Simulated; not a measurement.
# Si_Hf in HfO2 (P2_1/c), charge +1, part 2 of 2

One charge state (+1) of a substitutional impurity in HfO2 (P2_1/c), run in a cell of 96 host atoms with 1 Hf taken out and 1 Si put in.

Plane-wave PAW DFT, r2SCAN; relaxation and single points of a defect supercell at fixed charge in a uniform background.

So far: Set-up; Geometry, r2SCAN.

### 3. Single point on the relaxed structure

Level of this step: plane-wave PAW DFT, r2SCAN; single point of a charged defect supercell on the structure relaxed with r2SCAN; PAW set soft_1.

Defect states can disperse in a cell of this size, so the energy is taken again at a 2×2×2 shifted mesh, on the relaxed structure. This run also reports how far each state near the gap is spread, and the spin density at the nuclei.

The sampling is now a 2×2×2 shifted mesh.

The input, qp1_M1.point/input.yaml:

```yaml
crystal:
  checkpoint: "../qp1_M1.relax.run"
  host: checkpoint
total_charge: 1
basis:
  ecutwfc: 500
  xc_grid: 2
hamiltonian:
  xc: r2scan
  pseudopotentials: { kind: paw, paw: { folder: soft_1 } }
kpoints:
  mp_grid: { grid: [2, 2, 2], shift: [0.5, 0.5, 0.5] }
magnetization:
  spin_polarized: true
  initial_magnetization: 1
  spin_locking: { lock_magnetization: hard }
scf:
  occupations: { method: fermi_dirac, width: 0.01 }
  max_iter: 80
output:
  forces: true
  eigenvalues: true
  charged_corrections:
    epsilon: [[5.04, 0.0, 0.14], [0.0, 5.07, 0.0], [0.14, 0.0, 4.75]]
    static_epsilon: [[20.65, 0.0, 1.35], [0.0, 18.84, 0.0], [1.35, 0.0, 15.26]]
    defect_position: [0.638089, 0.520914, 0.604131]
  eigenstates: { localisation: true }
  populations: true
  efg: {}
checkpoint:
  read: "../qp1_M1.relax.run"
  write: "../qp1_M1.point.run"
  compress: false
  write_wavefunctions: false
  write_every: 100000
```

The run is started by

```bash
$ dft run input.yaml --threads 5 --pin off --max-ram 37683MiB --backend cuda --events-out ev --progress --plain --runs-dir out
```

Numbers of over 12 decimals in the logs are rounded to 6 here.

Output:

```text
[...]
crystal.checkpoint: the structure is that of <dir>, a `relax` run, at its step 15: its result, under r2scan at a charge of 1 e; 96 atoms read, 0 with a starting moment; crystal.structure_sha256 for this input is
Hf: output.efg is read without spin–orbit coupling, which moves field gradients at and beside such atoms by some per cent and up to a factor of two; PAW files take it under magnetization.noncollinear and magnetization.spin_orbit
[...]
concurrent solve slots: 4 of 5 are kept, ahead of what memory takes: no pass of the eigensolver takes more rounds on 4
[...]
GPU FFT provider: cuFFT
GPU libraries: cuBLAS 13.8.2, cuFFT 12.4.0, cuSOLVER 12.3.4
Crystal: 96 atoms, lattice volume = 1107.655 Å³
Basis set: ecut = 500 eV, 28081 PW (Γ), exchange–correlation on 150×160×160 points (8 copies of the dense FFT grid, shifted against one another)
Bands: 717, of which v1, the nominal top of the filled ones, is band 597 counted from 1 (596 counted from 0)
Symmetry: 1 space group operations
[...]
k-points: 4 of 8 (time reversal used)
[...]
Stability of the state it starts from, as read at its close in the collinear treatment: not read, because the mixer in use, unlike msr1, does not test its closes by its own steps (another_mixer); its run was given moments
Starting moments: Σ|m| = 1 μB on 96 of 96 sites; this step starts from the density that it was given
[...]
GPU buffer pool allocated for 480000 grid points (all kernels)
[...]
SCF iter   7: F=-524982.049796 eV  HF=-524982.049796 eV  |F-HF|=2.79e-9  |Δ(HF+E_count)|=  1.16e-10  Δρ=1.03e-6 (↑1.03e-6 ↓9.86e-7)  dr2=2.80e-8  dr2_τ=4.89e-10  dr2_m=3.68e-10  M=1.000 μB ∫|m|=1.190 μB  ethr=8.38e-12  ⟨swp⟩=3.0  Hψ=15306  notcnv=0
SCF 1 converged in 7 iterations: F = -524982.049796 eV  dr2 = 2.80e-8
[...]
some or all of what a close reads of its open shells is tried by no SCF: some or all of their fillings by name were not asked, since the model of its bands would take too long in so large a cell. [...]
this state was not tested for a lower state beside it, because the mixer in use, unlike msr1, does not test its closes by its own steps (another_mixer; see scf.mixing.algorithm and scf.lower_state_search)
SCF converged after 7 iterations
Magnetization: 1.0000 μB (597.0000 up, 596.0000 down)
Absolute magnetization: 1.1920 μB (∫|ρ↑−ρ↓|, with the PAW one-centre terms)
[...]
Per-site moments (μB) at R_I (Å): [(8.340140891125206e-7, 0.839068), (0.000128567, 0.838381), (2.1180229965203987e-6, 0.840648), [... 93 left out ...]
Free energy (F): -524982.049796 eV
[...]
Internal energy: -524982.049796 eV  (E = F + TS)
E sigma→0 (E₀):  -524982.049796 eV
Fermi energy:    12.609053 (↑ 14.631123, ↓ 12.607608) eV
[...]
--- Forces (eV/Å), atoms counted from 1 ---
  atom   1  Hf     0.00230280    -0.01309170    -0.00469334
  atom   2  Hf     0.00903990     0.00218852     0.00214630
  [... 19 atoms left out ...]
  atom  22  O     -0.00332497    -0.00416148    -0.00476289
  [... 30 atoms left out ...]
  atom  53  O      0.00312168     0.00097374    -0.00491332
  [... 14 atoms left out ...]
  atom  68  O     -0.00149911    -0.00439167    -0.01229388
  [... 4 atoms left out ...]
  atom  73  Hf     0.00027905     0.00012243    -0.00568444
  [... 10 atoms left out ...]
  atom  84  O     -0.00008417     0.00012818    -0.00288355
  [... 3 atoms left out ...]
  atom  88  Si    -0.00261298     0.00897559     0.01404593
  [... 1 atom left out ...]
  atom  90  O      0.00220527    -0.00135088    -0.00826051
  atom  91  O     -0.00308252    -0.00695230     0.00098368
  [... 1 atom left out ...]
  atom  93  O      0.00322331    -0.00005778    -0.00377106
  [... 3 atoms left out ...]
  max |Σ_I F_I| component: 2.19e-3 eV/Å
--- PAW observables at the nuclei: V_zz in 10²¹ V/m², potentials from the cell's mean, atoms counted from 1 ---
  [... 2 lines on atoms farther from the defect left out ...]
  atom   2  Hf V_zz =   +14.071285   η = 0.2582   by run symmetry: allowed
            electrostatic potential = -14184.809665 V   contact ρ = 8672076.270704 e/Å³   contact ρ_s (e/Å³): all electrons +0.052286, valence +0.050042
  [... 38 lines on atoms farther from the defect left out ...]
  atom  22  O  V_zz =    +6.376621   η = 0.2678   by run symmetry: allowed
[...]
atom  53  O  V_zz =    +1.797803   η = 0.2465   by run symmetry: allowed
[...]
atom  68  O  V_zz =    -9.262585   η = 0.0871   by run symmetry: allowed
[...]
atom  73  Hf V_zz =   +14.181796   η = 0.3815   by run symmetry: allowed
[...]
atom  84  O  V_zz =    +3.904171   η = 0.5604   by run symmetry: allowed
[...]
atom  88  Si V_zz =    +2.063526   η = 0.6256   by run symmetry: allowed
[...]
atom  90  O  V_zz =   +11.844401   η = 0.0388   by run symmetry: allowed
[...]
atom  91  O  V_zz =    +5.080289   η = 0.5632   by run symmetry: allowed
[...]
atom  93  O  V_zz =    +6.853090   η = 0.6522   by run symmetry: allowed
[...]
F Makov-Payne    = n/a  (the rows are of the electrons' constant alone; dft place-levels tells what screens the charge)
[...]
--- Band table (eV; the first three rows and the last of 8) ---
[...]
[... further k-points left out ...]
--- Löwdin populations: 96 sites ---
  site symbol       q [e]    m [muB]
     0     Hf     24.4767    -0.0000
     1     Hf     24.4818    -0.0000
  [... 19 atoms left out ...]
    21      O      6.7253     0.0116
  [... 30 atoms left out ...]
    52      O      6.6966     0.0162
  [... 14 atoms left out ...]
    67      O      6.6739     0.3217
  [... 4 atoms left out ...]
    72     Hf     24.4642    -0.0007
  [... 10 atoms left out ...]
    83      O      6.7018     0.0010
  [... 3 atoms left out ...]
    87     Si      2.3668    -0.0112
  [... 1 atom left out ...]
    89      O      6.4999     0.5461
    90      O      6.7482     0.0169
  [... 1 atom left out ...]
    92      O      6.7505     0.0131
  [... 3 atoms left out ...]
  spilling = 0.002812 (of n_electrons = 1193.000000)
```

Run time: 46 s. Hardware: 1 × NVIDIA H100 80GB HBM3 with 5 threads of AMD EPYC 7R13 (Zen 3), shared host; peak memory 5.2 GiB; 3.1 min of CPU time.

Under r2SCAN at a 2×2×2 shifted mesh the largest force component on this structure is 0.02 eV/Å.

From eigenstates.tsv, first k-point; energies on the run's zero. The participation number counts the atoms that a state is spread over, of 96; bands count from 0.

```
spin  band  energy (eV)  occupation  participation  largest share on  share
down   590       11.867        1.00           46.8               O10   0.05
down   591       11.909        1.00           38.4               O59   0.05
down   592       11.958        1.00           58.0               O91   0.04
down   593       11.999        1.00           37.3               O94   0.06
down   594       12.166        1.00           20.2               O22   0.09
down   595       12.246        1.00           20.5               O94   0.07
down   596       12.967        0.00            3.5               O90   0.45
down   597       17.105        0.00           60.8              Hf73   0.04
down   598       17.155        0.00           51.4              Hf63   0.06
down   599       17.287        0.00           61.7              Hf15   0.04
down   600       17.428        0.00           53.2              Hf39   0.06
  up   591       11.861        1.00           40.7               O57   0.06
  up   592       11.890        1.00           39.0               O59   0.06
  up   593       11.951        1.00           61.8               O67   0.03
  up   594       11.986        1.00           36.7               O94   0.06
  up   595       12.159        1.00           20.9               O22   0.09
  up   596       12.237        1.00           20.7               O94   0.07
  up   597       17.103        0.00           60.8              Hf73   0.04
  up   598       17.146        0.00           50.8              Hf63   0.06
  up   599       17.280        0.00           60.9              Hf15   0.04
  up   600       17.425        0.00           52.8              Hf39   0.06
  up   601       17.454        0.00           53.0              Hf15   0.05
```

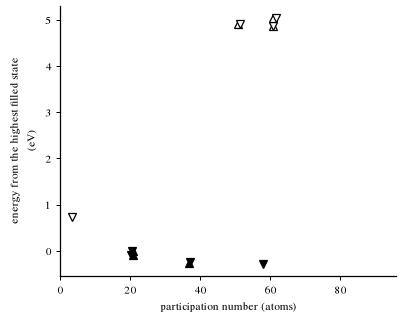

States next to the filling edge at the first k-point: energy against spread. Filled marks are occupied, open marks empty; triangles up and down are the spins.

Under r2SCAN at the first k-point of a 2×2×2 shifted mesh, the highest filled state is spin down, spread over 20 of 96 atoms, and the lowest empty one, 0.72 eV above it, is spin down, spread over 4 of 96 atoms.

Valence electrons by atom (Löwdin), nearest atoms first, with the excess over far atoms of the same element, which can also hold differences between inequivalent host sites (the log counts sites from 0):

```
atom  distance from the centre (Å)  electrons  excess
Si88                          0.31      2.367       -
 O68                          1.51      6.674  -0.023
 O91                          1.80      6.748   0.052
 O93                          1.85      6.750   0.054
 O22                          1.90      6.725   0.029
 O84                          2.02      6.702   0.005
 O53                          2.38      6.697   0.000
 O90                          2.63      6.500  -0.197
```

The largest moments in the atoms' spheres: O90 0.49, O68 0.27, O95 0.08, O53 0.02, O91 0.01, O79 0.01 μB.

Contact couplings A = (2/3) μ0 ge μB gN μN ρs / (2S h), for each element's most abundant magnetic isotope:

```
atom  isotope  distance from the centre (Å)  contact spin density (e/Å³)  A (MHz)
 O90      17O                          2.63                        0.707    -63.5
 O68      17O                          1.51                        0.464    -41.7
Hf62    177Hf                          3.59                       -0.761    -20.5
Hf87    177Hf                          3.43                       -0.482    -13.0
 O95      17O                          4.98                        0.142    -12.7
Si88     29Si                          0.31                      -0.0952     12.5
Hf85    177Hf                          3.45                       -0.372    -10.0
 O53      17O                          2.38                       0.0487     -4.4
 O79      17O                          4.52                       0.0380     -3.4
Hf37    177Hf                          5.78                       -0.117     -3.1
```

From the caveats of place-levels on the r2SCAN run of this state at a 2×2×2 shifted mesh, each cut to its opening words:

- charge +1 (1 μB): its displacements don't fall off away from the defect: farther atoms stand 0.028 Å off the host's places
- charge +1 (1 μB): flagged: stability check not made

### 4. What came out

| Item | Value |
| --- | --- |
| charge | +1 |
| total moment | 1.00 μB, locked in the input |
| energy gained in the first finished relaxation of this state as set up | 4.68 eV, from the randomly displaced start |
| largest displacement from the ideal sites | 0.72 Å |
| neighbours of Si88 | O 1.71, O 1.76, O 1.77, O 1.79, O 1.88, O 2.51 Å |
| correction by place-levels, image charge and alignment (r2SCAN) | -0.20 eV |
| move of Si88 off its site | 0.31 Å |
| highest filled state at the first k-point | spin down, spread over 20 of 96 atoms |
| lowest empty state at the first k-point | 0.72 eV above it, spin down, spread over 4 of 96 atoms |
| largest moment in an atom's sphere | 0.49 μB on O90 |
| largest contact hyperfine coupling | -64 MHz (17O, O90) |

At charge +1 the cell relaxes by 4.68 eV from its start (a figure that depends in part on that start) in its first finished relaxation; after the last one (r2SCAN) atoms stand up to 0.72 Å from the ideal sites; at the first k-point the highest filled state is spread over 20 of 96 atoms and the lowest empty one lies 0.72 eV above it. place-levels (r2SCAN) holds charge +1 at 1 μB, and puts (+1/0) at 0.10 eV above the valence top, with a gap of 4.60 eV. The energy fell by 4.681 eV from the randomly displaced start; against the sites as typed, O68 ends farthest off, by 0.72 Å, once the mean shift is taken out. Against a neutral run at the same places, place-levels reads the difference in charge as narrow (1.40 Å where it is widest against the cell, wide from 1.79 Å); the carrier so read can be that of either run. Limits: r2SCAN makes the gap too small and tends to spread out bound carriers; spin–orbit coupling, which can matter with heavy atoms, is left out.

[Logs are printed without paths, hosts, clocks, repeated set-up lines and the standing remarks that a program may print on its own settings, such as how far it seeks lower states.]

[Hosts, paths, dates, database ids (printed as entryN), source tags and the programs' standing remarks are cut or masked in the printed files.]

[A defect's name tells the site on which it was built; relaxed atoms can leave that site.]

[For some hosts the program warned that the k-mesh of the response run may be too coarse for force constants and the static dielectric constant; such warnings are not shown here.]
